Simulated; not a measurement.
Run report: Ta$_{3}$Sn, single-point calculation

The run: single-point calculation of Ta$_{3}$Sn (Pm-3n, 8 atoms in the cell). Method and program: DFT, PBE, plane waves, PAW, no spin polarisation.

The structure was made by a generator, so it may or may not be a known phase. Figures and captions count atoms from 1; the log counts them from 0 in places.

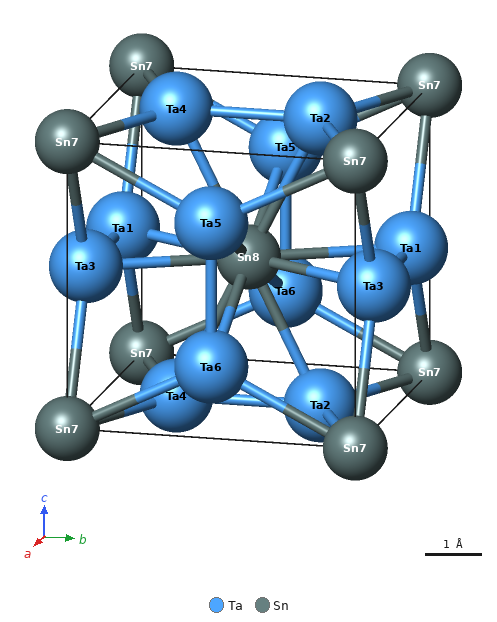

The input geometry (ball-and-stick view of the cell of the calculation, seen slightly off an axis; atoms are numbered from 1 in the order of the input). Near neighbours in the crystal (not all of them lie inside the picture): Ta has 4 Sn at 2.97 Å and 2 Ta at 2.66 Å; Sn has 12 Ta at 2.97 Å.

## The input
```yaml
crystal:
  lattice:
    - [5.3202302521, 0.0, 0.0]
    - [0.0, 5.3202302521, 0.0]
    - [0.0, 0.0, 5.3202302521]
  atoms:
    - { symbol: Ta, position: [0.25, 0.0, 0.5] }
    - { symbol: Ta, position: [0.5, 0.75, 0.0] }
    - { symbol: Ta, position: [0.75, 0.0, 0.5] }
    - { symbol: Ta, position: [0.5, 0.25, 0.0] }
    - { symbol: Ta, position: [0.0, 0.5, 0.75] }
    - { symbol: Ta, position: [0.0, 0.5, 0.25] }
    - { symbol: Sn, position: [0.0, 0.0, 0.0] }
    - { symbol: Sn, position: [0.5, 0.5, 0.5] }
kpoints:
  mp_grid: { grid: [8, 8, 8], shift: [0.5, 0.5, 0.5] }
hamiltonian:
  xc: pbe
scf:
  occupations: { method: methfessel_paxton, width: 0.01 }
output:
  forces: true
  eigenvalues: true
  stress: true
accuracy: low
```

Launch command:
```bash
dft run input.yaml --threads 1 --pin off --max-ram 2560MiB --backend cpu --events-out ev --progress --plain --runs-dir out
```

## The program's output
```
Engine: dft, x86_64-unknown-linux-gnu
Pseudopotentials: kind: paw
Pseudopotential: Ta, paw, valence charge 13, recommended cutoff 420 eV (normal), Ta.paw
Pseudopotential: Sn, paw, valence charge 14, recommended cutoff 420 eV (normal), Sn.paw
Functional definition: PBE
  parameter kappa = 0.804
  parameter beta = 0.06672455060314922
  exchange = pbe_x(kappa = kappa, mu = beta*pi^2/3)
  correlation = pbe_c(beta = beta)
Crystal: 8 atoms, lattice volume = 150.588 Å³
Basis set: ecut = 420 eV, 2945 PW (Γ), exchange–correlation on 72×72×72 points (8 copies of the dense FFT grid, shifted against one another)
Bands: 64, of which v1, the nominal top of the filled ones, is band 53 counted from 1 (52 counted from 0)
Symmetry: 48 space group operations
Space group: Pm-3n (ITA 223), of the structure as read, at distance tolerance 5.3e-5 Å
k-points: 20 of 512
Non-local potential: Ta, projectors of the file, l = 0: 3, l = 1: 2, l = 2: 2, l = 3: 1
Non-local potential: Sn, projectors of the file, l = 0: 2, l = 1: 2, l = 2: 2, l = 3: 2
PAW form: soft (Blöchl's): semilocal exchange-correlation on the pseudo side does not see the compensation charge
PAW one-centre angular grid: Ta, 590 points (default); XC on 64 Gauss nodes
PAW one-centre angular grid: Sn, 590 points (default); XC on 64 Gauss nodes
Initial density: superposition of atomic densities (neutral atoms: chi_scale 0, normalization atom), corrected by the library's trained network
Initial wavefunctions: pseudopotential atomic-orbital guess
Functional: x = pbe(κ = 0.804, μ = 0.2195149727645171), c = pbe(β = 0.06672455060314922)
SCF iter   1: F=—  HF=-71642.212436 eV  |F-HF|=—  |Δ(HF+E_count)|=         —  Δρ=4.97e-3  dr2=4.02e-2  ethr=1.77e-3  ⟨swp⟩=6.2  Hψ=4716  notcnv=0  defer=12
preconditioner: auto → Resta (q_TF=auto, 2.573 Å⁻¹)  ε∞=5.1  [insulator: Δε(μ)=0.016 eV  Ē_g=11.416 eV  σ=0.010 eV  W_gap=0.82  n_scr=32 (ndim 8)  ℏωp=23.0 eV  f_vac=0.000  D(μ)=8.00/eV (n_scr^D=80)  ε∞_Penn≈5.1]
SCF iter   2: F=—  HF=-71642.204237 eV  |F-HF|=—  |Δ(HF+E_count)|=   8.20e-3  S|Δr|=    0.00e0  Δρ=2.68e-3  dr2=1.13e-2  ethr=3.79e-5  ⟨swp⟩=2.4  Hψ=1771  notcnv=0  defer=98
SCF iter   3: F=—  HF=-71642.200828 eV  |F-HF|=—  |Δ(HF+E_count)|=   3.41e-3  S|Δr|=    0.00e0  Δρ=2.72e-4  dr2=8.79e-5  ethr=1.07e-5  ⟨swp⟩=3.0  Hψ=1686  notcnv=0  defer=78
automatic band count: iteration 3 solves 63 bands in place of 64: the levels show a gap, and the empty bands left out lie too high to hold charge; the band table lists the bands solved (type scf.n_extra_bands for more)
SCF iter   4: F=—  HF=-71642.200900 eV  |F-HF|=—  |Δ(HF+E_count)|=   7.22e-5  S|Δr|=    0.00e0  Δρ=6.66e-5  dr2=5.98e-6  ethr=8.29e-8  ⟨swp⟩=2.0  Hψ=2108  notcnv=0  defer=78
SCF iter   5: F=—  HF=-71642.200898 eV  |F-HF|=—  |Δ(HF+E_count)|=   2.44e-6  S|Δr|=    0.00e0  Δρ=1.60e-5  dr2=2.62e-7  ethr=5.64e-9  ⟨swp⟩=2.0  Hψ=1737  notcnv=0  defer=78
SCF iter   6: F=-71642.200898 eV  HF=-71642.200898 eV  |F-HF|=3.64e-10  |Δ(HF+E_count)|=   7.76e-9  S|Δr|=    0.00e0  Δρ=2.01e-6  dr2=2.24e-9  ethr=9.43e-11  ⟨swp⟩=10.8  Hψ=5058  notcnv=0
SCF 1 converged in 6 iterations: F = -71642.200898 eV  dr2 = 2.24e-9
  greatest PAW one-centre occupation: 0.999 electrons in one spin orbital (limit 2), on the Ta atom at site 3 (counted from 0), in its partial waves of l = 0
```

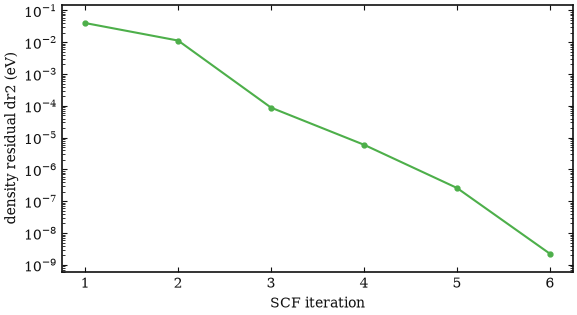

Convergence of the self-consistent field: density residual dr2 against the SCF iteration. The residual falls at every step.

```
SCF converged after 6 iterations
Stability not checked: this state was not tested for a lower state beside it, because cold or Methfessel-Paxton smearing, or corrected tetrahedra, fill the levels in a way that the test cannot read (fill_not_monotonic; see scf.lower_state_search)
Free energy (F): -71642.200898 eV
Harris-Foulkes:  -71642.200898 eV  (|F-HF|=3.64e-10)
Internal energy: -71642.201078 eV  (E = F + TS)
E sigma→0 (E₀):  -71642.200943 eV
Entropy (-TS):   0.000181 eV (0.023 meV/atom)
Fermi energy:    17.579806 eV
--- Per-component energies (eV) ---
  E_band       = -696.034656
  E_kinetic    = 2573.898002
  E_local      = -4611.948816  (includes V_loc(G=0)·N_el)
  E_nonlocal   = 24.431576
  E_hartree    = 2069.104703
  E_xc         = -2075.411951
  E_vxc        = -1416.977879  (∫ρ·V_xc dr)
  E_paw        = -58661.800707  (= ΣΔE_a)
  E_vpaw       = -1403.647123  (= ΣTr[D̂ρ^β])
  E_aug_tail   = 0.000976  (compensation charges beyond the density's cutoff)
  E_ewald      = -10960.474862
  E_smearing   = 0.000181  (= −TS)
  E_closure    = -0.000000  (closes the sum)
  Σ components = -71642.200898   (vs F -71642.200898, Δ=0.00e0)
--- Forces (eV/Å), atoms counted from 1 ---
  atom   1  Ta    -0.00000000    -0.00000000     0.00000000
  atom   2  Ta     0.00000000     0.00000000     0.00000000
  atom   3  Ta    -0.00000000     0.00000000     0.00000000
  atom   4  Ta    -0.00000000    -0.00000000     0.00000000
  atom   5  Ta    -0.00000000     0.00000000    -0.00000000
  atom   6  Ta    -0.00000000    -0.00000000     0.00000000
  atom   7  Sn     0.00000000     0.00000000     0.00000000
  atom   8  Sn     0.00000000     0.00000000     0.00000000
  max |Σ_I F_I| component: 2.82e-18 eV/Å
--- Stress (GPa, compression-positive) ---
        0.128158       0.000000      -0.000000
        0.000000       0.128158       0.000000
       -0.000000       0.000000       0.128158
  P = ⅓ Tr σ = 0.1282 GPa (1.282 kbar)
--- Band table (eV; the first three rows and the last of 20) ---
  k-point 0: bands = ["-49.9089", "-49.8828", "-49.8828", "-49.7743", "-49.7743", "-49.7740", "-17.1278", "-17.1278", "-17.0148", "-16.5984", "-16.5977", "-16.5977", "-16.3490", "-16.3293", "-16.3293", "-16.3023", "-16.3023", "-16.2944", "-16.2432", "-16.2362", "-16.2362", "-15.6466", "-15.6449", "-15.6449", "-3.3615", "-3.3615", "-3.3489", "-3.3489", "-3.3269", "-3.3269", "-3.3266", "-3.3216", "-3.3212", "-3.3212", "7.5207", "9.6016", "13.4691", "13.4691", "13.7524", "13.9639", "13.9639", "13.9741", "14.4106", "14.4106", "15.2181", "15.4052", "15.4339", "15.4339", "16.2727", "16.9923", "16.9923", "17.0015", "17.5654", "17.5654", "19.4539", "20.3215", "20.3215", "20.4828", "20.7600", "20.7600", "21.4820", "21.4820", "21.9166"]
  k-point 1: bands = ["-49.9051", "-49.8843", "-49.8764", "-49.7831", "-49.7742", "-49.7741", "-17.1242", "-17.0886", "-16.9621", "-16.5949", "-16.5943", "-16.5737", "-16.3713", "-16.3509", "-16.3306", "-16.3069", "-16.2771", "-16.2767", "-16.2553", "-16.2432", "-16.2370", "-15.7649", "-15.6461", "-15.6452", "-3.3610", "-3.3593", "-3.3500", "-3.3487", "-3.3286", "-3.3285", "-3.3263", "-3.3229", "-3.3224", "-3.3217", "7.7196", "9.5317", "13.0444", "13.3140", "13.5987", "13.7937", "14.1652", "14.2655", "14.5037", "14.7869", "15.4400", "15.4618", "15.5195", "15.5370", "16.3471", "16.9658", "17.0086", "17.0267", "17.5818", "17.5897", "19.7740", "19.9511", "20.1569", "20.3414", "20.6645", "20.8003", "21.1093", "21.2844", "21.4866"]
  k-point 2: bands = ["-49.9000", "-49.8870", "-49.8627", "-49.7994", "-49.7742", "-49.7741", "-17.1171", "-17.0844", "-16.7911", "-16.5900", "-16.5899", "-16.5313", "-16.3922", "-16.3643", "-16.3561", "-16.2999", "-16.2754", "-16.2628", "-16.2528", "-16.2481", "-16.2431", "-15.9805", "-15.6462", "-15.6456", "-3.3598", "-3.3561", "-3.3518", "-3.3488", "-3.3322", "-3.3321", "-3.3257", "-3.3233", "-3.3230", "-3.3226", "8.0877", "9.3553", "12.5774", "12.7839", "13.6494", "13.7720", "14.4190", "14.5073", "14.9764", "15.2912", "15.5695", "15.6773", "15.6888", "15.7667", "16.4611", "16.8352", "16.9340", "16.9883", "17.4733", "17.5062", "19.1459", "19.9371", "20.0761", "20.4566", "20.4928", "20.7527", "21.0145", "21.0953", "21.1181"]
  k-point 19: bands = ["-49.8468", "-49.8438", "-49.8438", "-49.8220", "-49.8220", "-49.8200", "-16.5823", "-16.5823", "-16.5801", "-16.5419", "-16.5366", "-16.4312", "-16.4312", "-16.3885", "-16.3405", "-16.3182", "-16.3182", "-16.2854", "-16.2854", "-16.2763", "-16.2763", "-16.2175", "-16.2166", "-16.2166", "-3.3508", "-3.3508", "-3.3508", "-3.3508", "-3.3357", "-3.3357", "-3.3356", "-3.3334", "-3.3331", "-3.3331", "9.6480", "9.6741", "12.7059", "12.9517", "12.9517", "13.5507", "13.5507", "13.8840", "15.8497", "15.9505", "15.9505", "16.2561", "16.2561", "16.3901", "17.4665", "17.4665", "17.6165", "17.7018", "17.7018", "17.7151", "17.8572", "17.8572", "18.0784", "18.0784", "20.4220", "20.4220", "20.5373", "20.5590", "20.8891"]
```

## Key numbers

```json
{"quantity": "outcome", "value": "converged"}
{"quantity": "space group (tolerance 0.01 Å)", "value": "Pm-3n (223)"}
{"quantity": "electrons treated", "value": "106"}
{"quantity": "free energy", "value": "−71642.2009 eV"}
{"quantity": "Fermi energy", "value": "17.580 eV"}
{"quantity": "gap on the k-point mesh", "value": "none (metallic)"}
{"quantity": "pressure", "value": "0.13 GPa"}
{"quantity": "largest force (length of the vector)", "value": "under 0.001 eV/Å"}
{"quantity": "hardware", "value": "1 thread of AMD EPYC (Zen 5), 192 GiB of memory available, shared host"}
{"quantity": "wall time", "value": "4.2 s"}
{"quantity": "peak memory", "value": "0.5 GiB"}
```

## Remarks

Settings chosen away from the usual ones: scf.occupations.method set to methfessel_paxton (from gaussian); scf.occupations.width set to 0.01 (from 0.1); kpoints.mp_grid.shift set to [0.5, 0.5, 0.5]; accuracy set to low; basis.ecutwfc removed. These settings are looser than, or depart from, a standard set-up, so the numbers are not reference values for this system. The input asks for low accuracy. Spin–orbit coupling is left out, which matters for Ta.
